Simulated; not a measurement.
# CoTe2 (Pnnm): Migdal–Eliashberg transition temperature, part 2 of 2

Wanted: λ, ω_log and Tc of CoTe2 (Pnnm). The cell shown first is a relaxed one, from steps not shown here.

DFT PBEsol, scalar-relativistic, plane waves, PAW; PAW set soft_1.

So far, coupling constant λ: step 2 (electron–phonon run: q 2×1×2, k 4×4×6, scattering 8×8×8) 0.403.

**3. Electron–phonon run: scattering mesh 12×8×16**

The next rung changes the scattering mesh, which samples the Fermi surface.

File input.yaml:

```yaml
crystal:
  lattice:
    - [5.2587297379, 0.0, 0.0]
    - [0.0, 6.190410792, 0.0]
    - [0.0, 0.0, 3.8633938762]
  atoms:
    - { symbol: Co, position: [0.0, 0.0, 0.0] }
    - { symbol: Co, position: [0.5, 0.5, 0.5] }
    - { symbol: Te, position: [0.2294924555, 0.3604926845, 0.0] }
    - { symbol: Te, position: [0.2705075445, 0.8604926845, 0.5] }
    - { symbol: Te, position: [0.7705075445, 0.6395073155, 0.0] }
    - { symbol: Te, position: [0.7294924555, 0.1395073155, 0.5] }
kpoints:
  mp_grid: { grid: [4, 4, 6] }
hamiltonian:
  xc: pbesol
  pseudopotentials: { kind: paw, paw: { folder: soft_1 }, xc_functional: pbe }
scf:
  occupations: { method: methfessel_paxton, width: 0.2 }
output:
  eigenvalues: true
phonons:
  method: dfpt
  qmesh: [2, 1, 2]
  temperatures: { t_max: 1000, t_step: 50 }
  qpath:
    path:
      - [[0.0, 0.0, 0.0], [0.5, 0.0, 0.0], [0.5, 0.5, 0.0], [0.0, 0.5, 0.0], [0.0, 0.0, 0.0], [0.0, 0.0, 0.5], [0.5, 0.0, 0.5], [0.5, 0.5, 0.5], [0.0, 0.5, 0.5], [0.0, 0.0, 0.5]]
      - [[0.5, 0.0, 0.0], [0.5, 0.0, 0.5]]
      - [[0.0, 0.5, 0.0], [0.0, 0.5, 0.5]]
      - [[0.5, 0.5, 0.0], [0.5, 0.5, 0.5]]
    npoints: 10
  electrical_resistivity:
    mesh: [12, 8, 16]
    temperatures: [20.0, 50.0, 80.0, 100.0, 150.0, 200.0, 273.0, 300.0, 400.0, 500.0, 600.0, 800.0]
  superconductivity: { mesh: [12, 8, 16] }
```

Launch:

```
> dft run input.yaml --threads 8 --pin off --max-ram 20480MiB --backend cpu --events-out ev --progress --plain --runs-dir out
```

Numbers of over 12 decimals in the logs are rounded to 6 here.

Output:

```text
[...]
Crystal: 6 atoms, lattice volume = 125.768 Å³
Basis set: ecut = 420 eV, 2469 PW (Γ), exchange–correlation on 72×96×60 points (8 copies of the dense FFT grid, shifted against one another)
Bands: 59, of which v1, the nominal top of the filled ones, is band 49 counted from 1 (48 counted from 0)
Symmetry: 8 space group operations
k-points: 36 of 96
[...]
SCF iter   1: F=—  HF=-37805.182789 eV  |F-HF|=—  |Δ(HF+E_count)|=         —  Δρ=2.67e-1  dr2=9.22e1  ethr=3.10e-3  ⟨swp⟩=7.6  Hψ=8404  notcnv=0  defer=3
[...]
SCF iter  16: F=-37793.784710 eV  HF=-37793.784710 eV  |F-HF|=0.00e0  |Δ(HF+E_count)|=  7.28e-12  S|Δr|=    0.00e0  Δρ=3.16e-8  dr2=1.06e-12  ethr=1.00e-12  ⟨swp⟩=14.3  Hψ=12050  notcnv=0
SCF 1 converged in 16 iterations: F = -37793.784710 eV  dr2 = 1.06e-12
[...]
NSCF: frozen V_eff on 36 k-points
[...]
SCF iter   1: F=—  HF=-37805.182789 eV  |F-HF|=—  |Δ(HF+E_count)|=         —  Δρ=2.67e-1  dr2=9.22e1  ethr=3.10e-3  ⟨swp⟩=7.6  Hψ=8404  notcnv=0  defer=3
[...]
SCF iter  16: F=-37793.784710 eV  HF=-37793.784710 eV  |F-HF|=0.00e0  |Δ(HF+E_count)|=    0.00e0  S|Δr|=    0.00e0  Δρ=3.14e-8  dr2=1.04e-12  ethr=1.00e-12  ⟨swp⟩=2.0  Hψ=5682  notcnv=0
SCF 2 converged in 16 iterations: F = -37793.784710 eV  dr2 = 1.04e-12
[...]
SCF converged after 16 iterations
[...]
Free energy (F): -37793.784710 eV
[...]
Internal energy: -37793.773936 eV  (E = F + TS)
E sigma→0 (E₀):  -37793.782017 eV
Entropy (-TS):   -0.010774 eV (-1.796 meV/atom)
Fermi energy:    13.978041 eV
[...]
--- Band table (eV; the first three rows and the last of 36) ---
  k-point 0: bands = [... 45 lower, 12.5075, 12.7244, 13.5142, 13.6413, 15.0023, 15.7292, 15.9709, 16.1563, ... 6 higher]
  k-point 1: bands = [... 45 lower, 12.2668, 12.8690, 13.2223, 13.8087, 14.2428, 14.7831, 15.7138, 15.8254, ... 6 higher]
  k-point 2: bands = [... 45 lower, 12.3543, 12.7448, 12.8120, 13.7289, 14.0403, 14.0752, 14.8456, 15.0189, ... 6 higher]
  k-point 35: bands = [... 45 lower, 12.5224, 12.6727, 12.6727, 14.3952, 14.3952, 14.7184, 14.7184, 15.0718, ... 6 higher]
[...]
ASR residual: 2.128e-5 → 0.000e0 eV/Å²; symmetrization residual: 4.810e-7 eV/Å²
  ASR residual per site (eV/Å²): 1.65e-5 1.65e-5 2.13e-5 2.13e-5 2.13e-5 2.13e-5
[...]
--- Phonons (arbitrary-q DFPT): 4 irreducible q on the 2×1×2 mesh ---
[...]
interpolated dispersion: 124 rows × 18 modes
[...]
--- Electrical resistivity: potentials and phonons of a 2×1×2 supercell ---
[...]
at the Fermi level of each mesh (of a tensor a third of its trace):
[...]
12×8×16                     2.9288              3.8641    0.4084    0.4214          15.772
          6×4×8                     2.8541              4.1670    0.4053    0.4281          15.877
  resistivity on the deck's mesh, µΩ·cm:
[...]
20.00     5.9550e-2              no     4.8968e-2     6.2924e-2     6.6759e-2       1.0232e-1         6.4622e-2
     50.00      1.6324e0              no      1.3864e0      1.6550e0      1.8557e0        2.0446e0          1.6352e0
     80.00      4.9918e0              no      4.2170e0      4.9697e0      5.7885e0        5.5930e0          4.9149e0
    100.00      7.6035e0              no      6.4022e0      7.5226e0      8.8857e0        8.2112e0          7.4467e0
    150.00      1.4173e1              no      1.1878e1      1.3919e1      1.6722e1        1.4747e1          1.3805e1
    200.00      2.0423e1              no      1.7084e1      1.9990e1      2.4194e1        2.1044e1          1.9855e1
    273.00      2.9058e1              no      2.4285e1      2.8366e1      3.4524e1        2.9880e1          2.8213e1
    300.00      3.2145e1              no      2.6862e1      3.1358e1      3.8216e1        3.3072e1          3.1199e1
    400.00      4.3236e1              no      3.6142e1      4.2116e1      5.1451e1        4.4679e1          4.1915e1
    500.00      5.4008e1              no      4.5199e1      5.2581e1      6.4246e1        5.6135e1          5.2310e1
    600.00      6.4665e1              no      5.4217e1      6.2945e1      7.6834e1        6.7624e1          6.2588e1
    800.00      8.6146e1              no      7.2602e1      8.3812e1      1.0202e2        9.1170e1          8.3296e1
[...]
not converged in the mesh (λ_tr; the resistivity at 20 K by 21.39 %; the resistivity at 50 K by 15.98 %; the resistivity at 80 K by 14.76 %; the resistivity at 100 K by 14.28 %; the resistivity at 150 K by 13.70 %; the resistivity at 200 K by 13.70 %; the resistivity at 273 K by 13.42 %; the resistivity at 300 K by 13.26 %; the resistivity at 400 K by 12.44 %; the resistivity at 500 K by 11.55 %; the resistivity at [...]
  vibrations of 4 cells: unjudged by the run; compare a larger repeat
[...]
--- Superconductivity: potentials and phonons of a 2×1×2 supercell ---
           mesh         λ    ħω_log (meV)  μ* declared at (meV)
        12×8×16    0.4084          15.772               18.363
          6×4×8    0.4053          15.877               18.410
  λ by the species' shares of the modes' patterns: Co 0.1328, Te 0.2755
[...]
0.08      1.314         1.338         1.218         1.218         1.374         1.370          1.368
      0.10      0.863         0.877         0.775         0.774         0.908         0.904          0.904
      0.12      0.522         0.530         0.456         0.454         0.563         0.559          0.560
      0.13      0.391         0.396         0.337         0.335         0.431         0.427          0.429
      0.14      0.283         0.287         0.242         0.240         0.323         0.319          0.321
      0.16      0.133         0.134         0.113         0.110         0.168         0.165          0.167
      0.20      0.014         0.014    none_found    none_found    none_found    none_found     none_found
  none_found: no transition down to 0.1 K
[...]
not converged in the mesh (the transition temperature): between neighbouring meshes, the two finest first, λ moves by 0.76 % and the anisotropic transition temperature over the full bandwidth at μ* = 0.13 by 9.81 %; converged means that the two finest part by at most 2.00 % and 5.00 %
  vibrations of 4 cells: unjudged by the run; compare a larger repeat
[...]
```

Run time: 6.6 min. Hardware: 8 threads of Arm Neoverse V2, shared host; peak memory 3.8 GiB; 47 min of CPU time.

Numbers from this step:

* resistivity at 300 K: 32.15 μΩ cm, mean of the axes
* coupling constant λ: 0.4084
* density of states at the Fermi level: 2.929 states/eV a spin and cell
* log mean phonon energy ħω_log: 15.77 meV
* transport coupling constant λ_tr: 0.4146, 0.4163, 0.4333 (xx, yy, zz)
* Drude plasma energy: 4.172, 3.835, 3.562 eV (xx, yy, zz)
* resistivity times mean free path: 11.31, 12.77, 13.97 × 10⁻¹⁶ Ω m² (xx, yy, zz)
* second-moment phonon energy ħω₂: 18.36 meV

An empty cell: under 1 mK by a formula, or no transition down to the floor of the Eliashberg search. Transition temperatures:

```
  μ*  McMillan Tc (K)  Allen–Dynes Tc (K)  isotropic Fermi-surface Tc (K)  isotropic full bandwidth Tc (K)  anisotropic Fermi-surface Tc (K)  anisotropic full bandwidth Tc (K)  anisotropic narrow window Tc (K)
0.08             1.31                1.34                            1.22                             1.22                              1.37                               1.37                              1.37
 0.1            0.863               0.877                           0.775                            0.774                             0.908                              0.904                             0.904
0.12            0.522                0.53                           0.456                            0.454                             0.563                              0.559                              0.56
0.13            0.391               0.396                           0.337                            0.335                             0.431                              0.427                             0.429
0.14            0.283               0.287                           0.242                             0.24                             0.323                              0.319                             0.321
0.16            0.133               0.134                           0.113                             0.11                             0.168                              0.165                             0.167
 0.2           0.0141              0.0143                               -                                -                                 -                                  -                                 -
```

The Eliashberg function α²F has structure finer than the step of the table below, so its rows give means over 1 meV, whole bins alone (the curve runs from 0.112 to 28.7 meV). Peaks (meV: height): α²F 10.2: 0.166, 12.5: 0.226, 15.2: 0.264, 23.7: 0.695, 25.5: 0.440, 26.9: 0.401; α²F tr 12.5: 0.236, 15.2: 0.273, 23.7: 0.817, 25.5: 0.487, 26.6: 0.480.

The Eliashberg function α²F by phonon energy; means over each step:

```
phonon energy (meV)      α²F   α²F tr
                  1   1.5e-5   1.9e-6
                  2   4.1e-4   1.8e-4
                  3  0.00151   8.9e-4
                  4  0.00345  0.00253
                  5  0.00695  0.00569
                  6   0.0130   0.0115
                  7   0.0246   0.0230
                  8   0.0468   0.0451
                  9    0.100    0.102
                 10    0.147    0.146
                 11   0.0890   0.0875
                 12    0.144    0.144
                 13    0.163    0.171
                 14    0.101    0.103
                 15    0.212    0.219
                 16    0.173    0.183
                 17    0.173    0.175
                 18    0.175    0.170
                 19    0.130    0.125
                 20    0.121    0.119
                 21   0.0561   0.0516
                 22   0.0108  0.00618
                 23    0.178    0.218
                 24    0.399    0.447
                 25    0.136    0.138
                 26    0.313    0.330
                 27    0.371    0.433
                 28    0.200    0.213
```

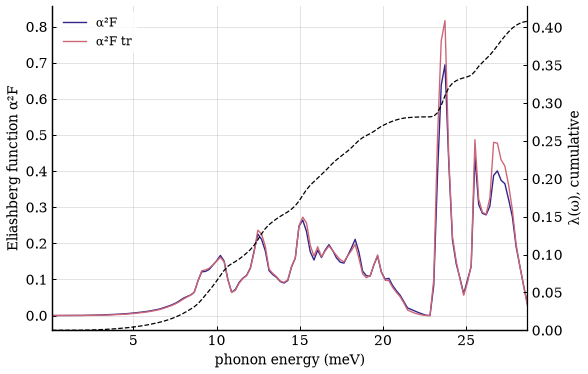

Eliashberg function α²F, plotted against phonon energy. The dashed line is the running λ.

The Eliashberg function α²F has structure finer than the step of the table below, so its rows give means over 2 meV, whole bins alone (the curve runs from 0.112 to 28.7 meV). Peaks (meV: height): α²F 10.2: 0.166, 12.5: 0.226, 15.2: 0.264, 23.7: 0.695, 25.5: 0.440, 26.9: 0.401; Co 23.7: 0.531, 25.5: 0.374, 26.9: 0.312; Te 10.2: 0.15, 12.5: 0.185, 15.2: 0.235, 16.8: 0.178, 18.3: 0.200, 19.7: 0.157, 23.7: 0.164.

Table of Eliashberg function α²F by phonon energy; means over each step:

```
phonon energy (meV)      α²F       Co       Te
                  2   5.0e-4   9.1e-5   4.1e-4
                  4  0.00364   6.7e-4  0.00298
                  6   0.0137  0.00243   0.0112
                  8   0.0507  0.00784   0.0429
                 10    0.127   0.0142    0.113
                 12    0.142   0.0251    0.117
                 14    0.128   0.0180    0.110
                 16    0.194   0.0200    0.174
                 18    0.162   0.0108    0.151
                 20    0.109  0.00689    0.102
                 22   0.0190  0.00474   0.0142
                 24    0.308    0.234   0.0742
                 26    0.296    0.237   0.0594
```

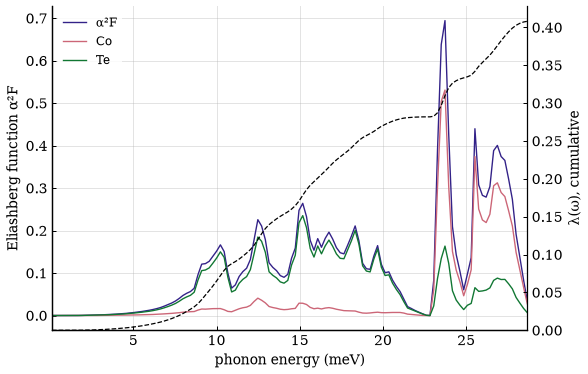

Eliashberg function α²F, plotted against phonon energy. The dashed line is the running λ.

Anisotropic full-bandwidth solution, weighted at the Fermi level. Gaps:

```
 mu*   T (K)  mean gap (meV)  5 % (meV)  95 % (meV)  mean Z
 0.1   0.226           0.131     0.0956       0.167     1.4
 0.1   0.452           0.124      0.091       0.159     1.4
 0.1   0.678          0.0996     0.0733       0.127     1.4
 0.1   0.814          0.0671     0.0496      0.0858     1.4
0.13   0.107          0.0606     0.0421      0.0804     1.4
0.13   0.214          0.0574       0.04      0.0762     1.4
0.13    0.32          0.0459     0.0321      0.0608     1.4
0.13   0.385          0.0308     0.0215      0.0408     1.4
0.16  0.0412          0.0228     0.0146      0.0315     1.4
0.16  0.0824          0.0215     0.0138      0.0297     1.4
0.16   0.124          0.0171      0.011      0.0236     1.4
0.16   0.148          0.0115    0.00738      0.0158     1.4
```

Table of dTc/da2F by phonon energy:

```
phonon energy (meV)  dTc/da2F (K/meV)
                2.5              3.11
                5.0              2.00
                7.5              1.49
               10.0              1.18
               12.5             0.976
               15.0             0.828
               17.5             0.717
               20.0             0.630
               22.5             0.560
               25.0             0.503
               27.5             0.455
```

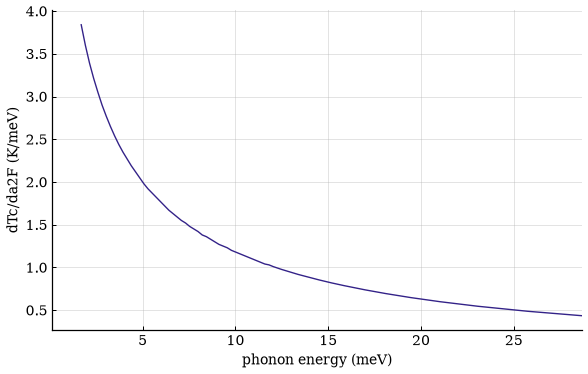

dTc/da2F, plotted against phonon energy.

The share of the Fermi-level states by lambda of a state:

```
lambda of a state  share of the Fermi-level states
            0.252                           2.0e-4
            0.275                           0.0151
            0.298                           0.0287
            0.321                           0.0632
            0.344                           0.0735
            0.368                            0.147
            0.391                            0.166
            0.414                            0.155
            0.437                            0.127
            0.460                            0.117
            0.483                           0.0387
            0.506                           0.0243
            0.529                           0.0176
            0.552                                0
            0.575                           0.0055
            0.598                           0.0113
            0.621                           0.0014
            0.644                           0.0038
            0.667                                0
            0.690                                0
            0.713                                0
            0.736                                0
            0.760                           0.0038
            0.783                           0.0018
```

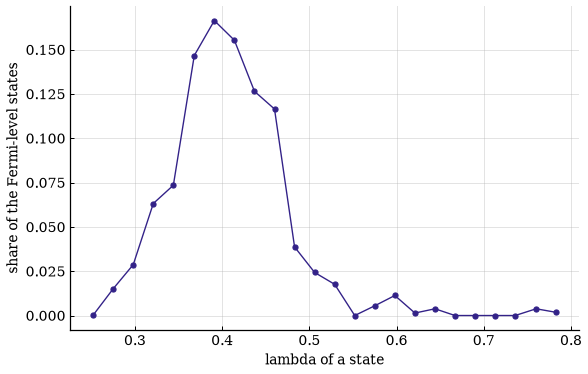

Share of the Fermi-level states against lambda of a state.

**4. Outcome**

```json
{
  "meshes": "q 2×1×2, k 4×4×6, scattering 12×8×16",
  "coupling constant λ": "0.408",
  "log mean phonon energy ħω_log": "15.8 meV",
  "Allen–Dynes Tc at μ* = 0.1": "0.877 K",
  "Allen–Dynes Tc at μ* = 0.13": "0.396 K",
  "anisotropic Eliashberg Tc at μ* = 0.1": "0.904 K",
  "anisotropic Eliashberg Tc at μ* = 0.13": "0.427 K"
}
```

In the last run (PBEsol, q 2×1×2, k 4×4×6, scattering 12×8×16), with λ = 0.41 and ħω_log = 15.8 meV, Tc at μ* = 0.13 is 0.39 K by McMillan's formula, 0.40 K by Allen and Dynes's and 0.43 K by the anisotropic Eliashberg equations. Raising μ* from 0.10 to 0.16 lowers the Allen–Dynes value from 0.88 to 0.13 K. The mean gap at a quarter of Tc gives 2Δ/k_B Tc = 3.29, against 3.53 in weak-coupling theory. The gap spreads from 0.042 to 0.080 meV over nine tenths of the Fermi surface. By the run's own test the transition temperature is not converged in the fine mesh. The run's transport test calls it not converged in the mesh; ρ(300 K) moves by 13 % in the component that moves most. The runs are not spin-polarised; where the real material orders magnetically, these values do not describe it. These meshes are coarse. Over the runs, λ takes the values 0.403 and 0.408, in the order shown. The q mesh has one point along an axis, so branches along it are rough.  μ* is a typed number, phonons are harmonic, and spin fluctuations are left out; at μ* = 0.13 McMillan's formula turns 1 % in λ into about 7.4 % in Tc.

[Logs are printed without paths, hosts, clocks, repeated set-up lines and the standing remarks that a program may print on its own settings, such as how far it seeks lower states.]

[Hosts, paths, dates, database ids (printed as entryN), source tags and the programs' standing remarks are cut or masked in the printed files.]
